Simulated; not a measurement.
## Cost against accuracy in the optics of GeS2 (model structure)

Settings are changed, step by step, from a base run on GeS2 (model structure). The cell was made here by substitution or stacking, whether or not such a phase is known.

Main program and level: unnamed code; DFT, PBE, plane-wave PAW, default files, scalar-relativistic, independent-particle optical response without local fields.

In doubt: masses and optical values from hybrid runs of this build are listed as unsure, which bears on optical spectra.

### 1. The starting structure

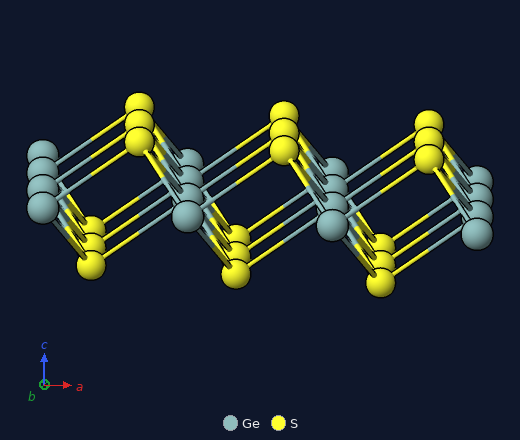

The starting structure, seen nearly edge on (germanium teal, sulfur yellow). 3×3×1 cells are drawn. Some periodic images of atoms are drawn too.

The cell holds 3 atoms: 1 Ge and 2 S. Cell: a = 3.496 Å, b = 3.496 Å, c = 29.358 Å, α = 90.0°, β = 90.0°, γ = 120.0°. All Sn replaced by Ge in a single layer of SnS2. Vacuum lies along c. The height across the vacuum is the one that the program set for its solve, not the one typed.

### 2. Relaxation

Spectra hang on bond lengths, so the cell is first brought to its minimum.

This step: DFT, PBE, plane-wave PAW, default files, scalar-relativistic, relaxation.

Contents of input.yaml:

```yaml
crystal:
  lattice:
    - [3.49574092, 0.0, 0.0]
    - [-1.74787046, 3.02740044, 0.0]
    - [0.0, 0.0, 18.92206428]
  atoms:
    - { symbol: Ge, position: [0.0, 0.0, 0.49999125] }
    - { symbol: S, position: [0.66666667, 0.33333333, 0.57342993] }
    - { symbol: S, position: [0.33333333, 0.66666667, 0.42657007] }
  periodic: [true, true, false]
kpoints:
  mp_grid: { grid: [9, 9, 1] }
scf:
  occupations: { method: fermi_dirac, width: 0.05 }
hamiltonian:
  xc: pbe
  pseudopotentials: { kind: paw }
output:
  forces: true
  stress: true
relax:
  f_tol: 0.02
  max_steps: 50
  cell: {}
```

On the command line:

```
> dft run input.yaml --threads 4 --pin off --max-ram 8192MiB --backend cpu --events-out ev --progress --plain --runs-dir out
```

Numbers of over 12 decimals in the logs are rounded to 6 here.

The program printed:

```text
[...]
F+E_penalty+E_count = -6099.70888238 eV   max|allowed force component| = 6.607e-3 eV/Å   (the final SCF, on the basis selected at the relaxed cell)
  cell:  # Å, volume = 301.9210 Å³
    - [3.446035, 0.0, 0]
    - [-1.723018, 2.984354, 0]
    - [0, 0, 29.357783]
  atoms:
    - { symbol: Ge, position: [0, 0, 0.322265] }
    - { symbol: S, position: [0.666667, 0.333333, 0.369840] }
    - { symbol: S, position: [0.333333, 0.666667, 0.274690] }
[key lines of the parts left out:]
SCF converged after 7 iterations
Free energy (F): -6099.708882 eV
Fermi energy:    -6.057531 eV
P = ½ c Tr σ = -0.0338 N/m
```

The job ended after 4.4 s (4 threads of Intel Xeon Platinum 8488C (Sapphire Rapids), shared host; peak memory 0.64 GiB).

With the open boundary the program solves in a cell lengthened to 29.4 Å along the normal; volumes below are of that cell.

Step by step:

```
step  energy less that of the first step (eV)  largest force component (eV/Å)  volume (Å³)
   1                                   0.0000                          0.0662       310.69
   2                                  -0.0121                          0.1888       302.62
   3                                  -0.0003                          0.4235       299.08
   4                                  -0.0151                          0.0067       301.92
  5*                                  -0.0149                          0.0066       301.92
```

Relaxation steps marked * repeat the geometry before them on a plane-wave basis chosen anew for their cell, so energy and pressure can jump there. Relaxation step 3 was tried and not accepted.

The run keeps the 12 symmetry operations that it works with, so distortions that break them were not tested.

```
cell as run  before  after  change
      a (Å)   3.496  3.446  -1.4 %
      b (Å)   3.496  3.446  -1.4 %
```

The relaxed structure:

```cif
data_structure
_symmetry_space_group_name_H-M 'P 1'
_symmetry_Int_Tables_number 1
_cell_length_a 3.4460
_cell_length_b 3.4460
_cell_length_c 29.3578
_cell_angle_alpha 90.000
_cell_angle_beta 90.000
_cell_angle_gamma 120.000
_cell_volume 301.92
loop_
_atom_site_label
_atom_site_type_symbol
_atom_site_fract_x
_atom_site_fract_y
_atom_site_fract_z
_atom_site_occupancy
Ge1 Ge 0.00000 0.00000 0.32226 1
S2 S 0.66667 0.33333 0.36984 1
S3 S 0.33333 0.66667 0.27469 1
```

The relaxation ends with a largest force component of 0.0066 eV/Å.

### 3. Spectrum

The spectrum is a sum over vertical transitions between filled and empty bands at the fixed density, so many empty bands are needed.

This step: DFT, PBE, plane-wave PAW, default files, scalar-relativistic, independent-particle optical response without local fields.

Contents of input.yaml:

```yaml
crystal:
  lattice:
    - [3.4460353222, 0.0, 0.0]
    - [-1.7230176611, 2.9843541313, 0.0]
    - [0.0, 0.0, 17.79]
  atoms:
    - { symbol: Ge, position: [0.0, 0.0, 0.5] }
    - { symbol: S, position: [0.6666666667, 0.3333333333, 0.5785103899] }
    - { symbol: S, position: [0.3333333333, 0.6666666667, 0.4214896101] }
kpoints:
  mp_grid: { grid: [9, 9, 1] }
scf:
  occupations: { method: fixed }
hamiltonian:
  xc: pbe
  pseudopotentials: { kind: paw }
output:
  optics:
    e_range: [0, 15]
    de: 0.05
    sigma: 0.1
    nscf_kmesh: { grid: [18, 18, 1] }
    bands: { spectra_wanted_up_to: 15 }
```

The program printed:

```text
[...]
Crystal: 3 atoms, lattice volume = 182.956 Å³
Basis set: ecut = 420 eV, 3551 PW (Γ)
Bands: 17, of which v1, the nominal top of the filled ones, is band 13 counted from 1 (12 counted from 0)
[...]
k-points: 12 of 81
[...]
SCF 1 converged in 10 iterations: F = -6099.708866 eV  dr2 = 1.53e-12
[...]
SCF converged after 10 iterations
Free energy (F): -6099.708866 eV
[...]
Fermi energy:    -2.289955 eV
[...]
(head of the table of spectra)
# eps_inf(xx yy zz) = 4.183858 4.183858 3.020886
# eps_inf_bands = all
# eps_inf_summed_bands(xx yy zz) = 4.171552 4.171552 3.008013
# eps_inf_completed(xx yy zz) = 4.183858 4.183858 3.020886
# k_sum = mesh_cells
# eps2_relative_error = 0.0004
# eps_inf_relative_error = 0.0038
# f_sum_n_eff(xx yy zz) = 14.343645 14.343645 14.271997 of n_electrons = 26.000000
# f_sum_n_eff_momentum_only(xx yy zz) = 17.455812 17.455812 17.379834
# n_bands = 49
# n_bands_set_by = photon_energy
# valid_up_to_ev = 20.367840
# evaluated_top_ev = 48.100000
# all_electron_strengths = true
# band_completion = completed
# lanczos_steps = 7
# wanted_up_to_ev = 15.000000
# change_inside_cells = 0.0002 (estimated)
```

Elapsed: 11 s, on 4 threads; peak memory 1 GiB.

This step gave:

```
static polarisability along x                         : 4.507 Å
onset (0.5 % absorbance, or the direct gap if higher) : 1.490 eV
strongest absorbance peak                             : 5.317 eV
peak absorbance                                       : 27.80 %
least direct gap on the mesh                          : 1.156 eV
bands summed                                          : 49
spectra valid up to                                   : 20.37 eV
program's estimate of the k-sum error in Im epsilon   : 0.04 %
electrons in the f-sum                                : 14.34
```

The absorbance of the free sheet, E ∥ x or y has structure finer than the step of the table below, so its rows give means over 1 eV, whole bins alone (the curve runs from 0 to 15 eV). Peaks (eV: height): 3.9: 19.8, 5.3: 27.6, 7.0: 19.6, 9.4: 12.9.

The absorbance of the free sheet, E ∥ x or y by photon energy; means over each step:

```
photon energy (eV)  absorbance of the free sheet, E ∥ x or y (%)
                 1                                         0.102
                 2                                          1.27
                 3                                          5.80
                 4                                          14.3
                 5                                          17.4
                 6                                          17.5
                 7                                          14.5
                 8                                          6.85
                 9                                          9.85
                10                                          8.75
                11                                          4.91
                12                                          4.80
                13                                          4.75
                14                                          4.01
```

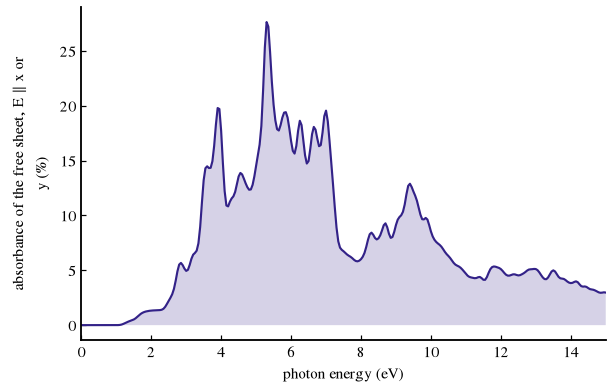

Absorbance of the free sheet, E ∥ x or y against photon energy.

### 4. Hybrid HSE06

A hybrid functional mixes in exact exchange, which opens the gap towards quasiparticle values at a higher cost.

This step: DFT, HSE06, plane-wave PAW, default files, scalar-relativistic, independent-particle optical response without local fields.

input.yaml, as its differences from that of step 3:

```diff
@@ -10,7 +10,8 @@
 kpoints:
-  mp_grid: { grid: [9, 9, 1] }
+  mp_grid: { grid: [5, 5, 1] }
 scf:
   occupations: { method: fixed }
+  n_extra_bands: 16
 hamiltonian:
-  xc: pbe
+  xc: hse06
   pseudopotentials: { kind: paw }
@@ -20,4 +21,4 @@
     de: 0.05
-    sigma: 0.1
-    nscf_kmesh: { grid: [18, 18, 1] }
-    bands: { spectra_wanted_up_to: 15 }
+    sigma: 0.15
+    nscf_kmesh: { grid: [9, 9, 1] }
+    bands: scf
```

The program printed:

```text
[...]
Crystal: 3 atoms, lattice volume = 182.956 Å³
Basis set: ecut = 420 eV, 3551 PW (Γ)
Bands: 29, of which v1, the nominal top of the filled ones, is band 13 counted from 1 (12 counted from 0)
[...]
k-points: 5 of 25
[...]
SCF 3 converged in 8 iterations: F = -6101.525076 eV  dr2 = 6.17e-13
[...]
SCF 4 converged in 4 iterations: F = -6101.525076 eV  dr2 = 7.12e-13
[...]
Free energy (F): -6101.525076 eV
[...]
Fermi energy:    -2.882541 eV
[...]
(head of the table of spectra)
# eps_inf(xx yy zz) = 3.283180 3.283180 2.574244
# eps_inf_bands = summed_by_request
# eps_inf_summed_bands(xx yy zz) = 3.283180 3.283180 2.574244
# k_sum = mesh_points (a hybrid's exchange is known at the k-points alone)
# f_sum_n_eff(xx yy zz) = 14.849842 14.849842 14.605554 of n_electrons = 26.000000
# f_sum_n_eff_momentum_only(xx yy zz) = 13.563172 13.563172 13.386211
# n_bands = 29
# valid_up_to_ev = 10.090394
# loss_band_truncation_warned_of = loss_summed_bands_xx loss_summed_bands_yy loss_summed_bands_zz
# evaluated_top_ev = 43.300000
# all_electron_strengths = true
```

The job ended after 3.2 min (4 threads; peak memory 1.5 GiB; 11 min of CPU time).

Read-outs, printed or worked out from the files:

- static polarisability along x: 3.232 Å
- least direct gap on the mesh: 2.019 eV
- bands summed: 29
- spectra valid up to: 10.09 eV
- electrons in the f-sum: 14.85

The sum runs over mesh points 0.23 Å⁻¹ apart with no interpolation, so peaks are partly noise of the mesh and static values carry its error.

The runs together. Table of absorbance of the free sheet by photon energy; read off at these points:

```
photon energy (eV)  base run (%)  hybrid HSE06 (%)
               1.0        6.6e-4                 0
               2.0          1.33             0.232
               3.0          4.95              2.03
               4.0          17.7              2.58
               5.0          14.5              12.9
               5.3          27.6              13.5
               6.0          16.8              20.1
               6.2          17.7              21.9
               6.3          18.2              27.1
               7.0          19.6              17.1
               7.4          7.07              29.6
               8.0          6.01              13.7
               9.0          9.13              4.87
               9.4          12.9              14.6
              10.0          8.54              10.4
              11.0          4.68                 -
              12.0          5.11                 -
              13.0          5.11                 -
              14.0          3.83                 -
              15.0          2.97                 -
```

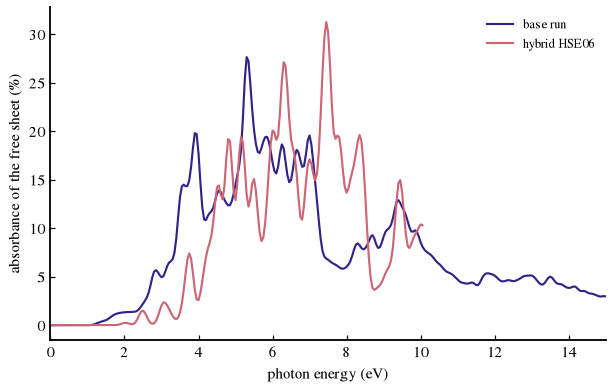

Absorbance of the free sheet against photon energy.

The static polarisability goes from 4.51 to 3.23 Å and the least direct gap goes from 1.16 to 2.02 eV, at 18 times the base run's time. The lines are 0.15 eV wide here and 0.1 eV there, which moves peaks by itself. Part of this change is the error of a sum at mesh points without interpolation, not the method.

### 5. Settings drawn wide

Against step 3, at the same geometry, the functional and the search for a lower state change.

A run with unusual but legal settings.

This step: DFT, RPBE, plane-wave PAW, default files, scalar-relativistic, independent-particle optical response without local fields.

input.yaml, as its differences from that of step 4:

```diff
@@ -10,8 +10,8 @@
 kpoints:
-  mp_grid: { grid: [5, 5, 1] }
+  mp_grid: { grid: [9, 9, 1] }
 scf:
   occupations: { method: fixed }
-  n_extra_bands: 16
+  lower_state_search: "off"
 hamiltonian:
-  xc: hse06
+  xc: rpbe
   pseudopotentials: { kind: paw }
@@ -21,4 +21,4 @@
     de: 0.05
-    sigma: 0.15
-    nscf_kmesh: { grid: [9, 9, 1] }
-    bands: scf
+    sigma: 0.1
+    nscf_kmesh: { grid: [18, 18, 1] }
+    bands: { spectra_wanted_up_to: 15 }
```

Total energies of two functionals don't compare.

The program printed:

```text
[...]
Crystal: 3 atoms, lattice volume = 182.956 Å³
Basis set: ecut = 420 eV, 3551 PW (Γ)
Bands: 17, of which v1, the nominal top of the filled ones, is band 13 counted from 1 (12 counted from 0)
[...]
k-points: 12 of 81
[...]
SCF 1 converged in 10 iterations: F = -6112.389428 eV  dr2 = 6.46e-13
[...]
SCF converged after 10 iterations
Free energy (F): -6112.389428 eV
[...]
Fermi energy:    -2.221547 eV
[...]
(head of the table of spectra)
# eps_inf(xx yy zz) = 4.056171 4.056171 2.991317
# eps_inf_bands = all
# eps_inf_summed_bands(xx yy zz) = 4.043851 4.043851 2.978404
# eps_inf_completed(xx yy zz) = 4.056171 4.056171 2.991317
# k_sum = mesh_cells
# eps2_relative_error = 0.0004
# eps_inf_relative_error = 0.0038
# f_sum_n_eff(xx yy zz) = 14.345388 14.345388 14.271354 of n_electrons = 26.000000
# f_sum_n_eff_momentum_only(xx yy zz) = 17.420078 17.420078 17.339551
# n_bands = 49
# n_bands_set_by = photon_energy
# valid_up_to_ev = 20.256796
# evaluated_top_ev = 48.000000
# all_electron_strengths = true
# band_completion = completed
# lanczos_steps = 7
# wanted_up_to_ev = 15.000000
# change_inside_cells = 0.0002 (estimated)
```

It took 11 s on 4 threads; peak memory 0.99 GiB; 41 s of CPU time.

Read-outs, printed or worked out from the files:

| Property | Result |
| --- | --- |
| static polarisability along x | 4.327 Å |
| onset (0.5 % absorbance, or the direct gap if higher) | 1.580 eV |
| strongest absorbance peak | 5.403 eV |
| peak absorbance | 27.56 % |
| least direct gap on the mesh | 1.236 eV |
| bands summed | 49 |
| spectra valid up to | 20.26 eV |
| electrons in the f-sum | 14.35 |

The absorbance of the free sheet has structure finer than the step of the table below, so its rows give means over 0.5 eV, whole bins alone (the curve runs from 0 to 15 eV). Peaks (eV: height): base run 3.90: 19.8, 5.30: 27.6, 7.00: 19.6, 9.40: 12.9; settings drawn wide 3.95: 20.0, 5.40: 27.6, 7.05: 19.2, 9.40: 13.0.

The runs together. The absorbance of the free sheet by photon energy; means over each step:

```
photon energy (eV)  base run (%)  settings drawn wide (%)
               0.5             0                        0
               1.0        0.0274                  0.00689
               1.5         0.588                    0.425
               2.0          1.30                     1.21
               2.5          2.45                     1.98
               3.0          5.55                     5.18
               3.5          11.6                     10.3
               4.0          15.4                     15.7
               4.5          12.8                     12.4
               5.0          15.6                     14.1
               5.5          21.7                     22.2
               6.0          17.7                     18.1
               6.5          16.8                     17.0
               7.0          16.6                     17.2
               7.5          7.12                     7.89
               8.0          6.45                     6.45
               8.5          8.42                     8.19
               9.0          9.17                     9.16
               9.5          11.7                     11.8
              10.0          8.61                     8.93
              10.5          6.31                     6.49
              11.0          4.76                     4.84
              11.5          4.46                     4.34
              12.0          5.00                     5.10
              12.5          4.64                     4.68
              13.0          4.88                     4.91
              13.5          4.55                     4.63
              14.0          3.97                     4.07
              14.5          3.38                     3.52
```

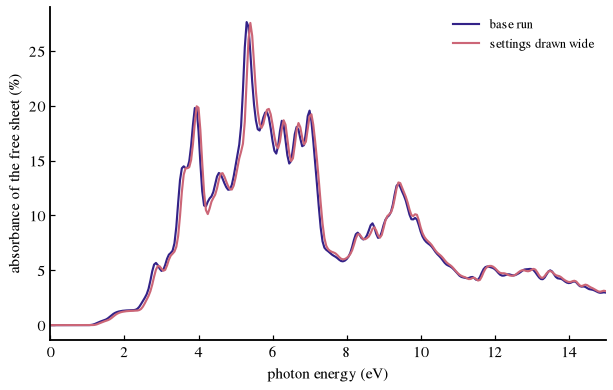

Absorbance of the free sheet against photon energy.

The static polarisability goes from 4.51 to 4.33 Å, the least direct gap goes from 1.16 to 1.24 eV, the onset goes from 1.49 to 1.58 eV and the strongest peak goes from 5.32 to 5.40 eV, at about the same cost.

### 6. Runs side by side

Times are for 4 threads of Intel Xeon Platinum 8488C (Sapphire Rapids), shared host. The runs compared:

```
no.                             run  static polarisability along x (Å)  least direct gap on the mesh (eV)     time  memory (GiB)
  1                        spectrum                              4.507                              1.156     11 s           1.0
  2  hybrid HSE06 (k not converged)                              3.232                              2.019  3.2 min           1.5
  3             settings drawn wide                              4.327                              1.236     11 s          0.99
```

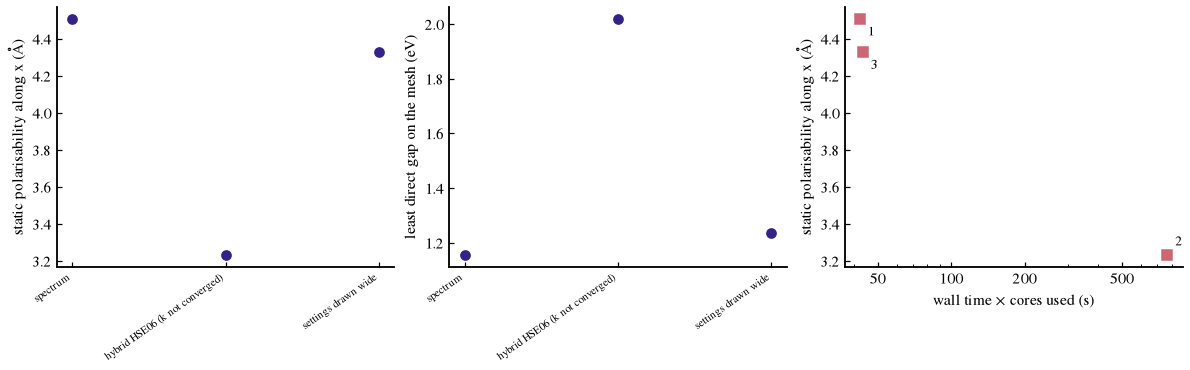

The series as plots; the last panel sets the first result against cost, with the runs numbered as in the table.

### 7. What came out

| Quantity | Value |
| --- | --- |
| static polarisability along x | 4.51 Å |
| onset (0.5 % absorbance, or the direct gap if higher) | 1.49 eV |
| strongest absorbance peak | 5.32 eV |
| peak absorbance | 27.8 % |

**Reading.** The static polarisability moves most in “hybrid HSE06” (-28 %, partly through the sum over k) and “settings drawn wide” (-4 %). In the base run the highest peak of the absorbance is 27.8 % of normally incident light, at 5.32 eV (E ∥ x, up to 15 eV). Across the runs of step 6 the static polarisability along x runs from 3.23 Å (hybrid HSE06 (k not converged)) to 4.51 Å (spectrum), while the wall time spans a factor of 18. Excitons and phonon-assisted transitions are missing, and so are local fields; PBE gaps are as a rule too small, which pulls the onset down and the polarisability up. In the base run ε includes the program's bounded estimate of what the bands above those summed add. In the base run the cell is 17.8 Å high, and the in-plane polarisability is (ε − 1) times that height over 4π; a run in another cell uses its own height.

[Logs are printed without paths, hosts, clocks, repeated set-up lines and the standing remarks that a program may print on its own settings, such as how far it seeks lower states.]

[Hosts, paths, dates, database ids (printed as entryN), source tags and the programs' standing remarks are cut or masked in the printed files.]
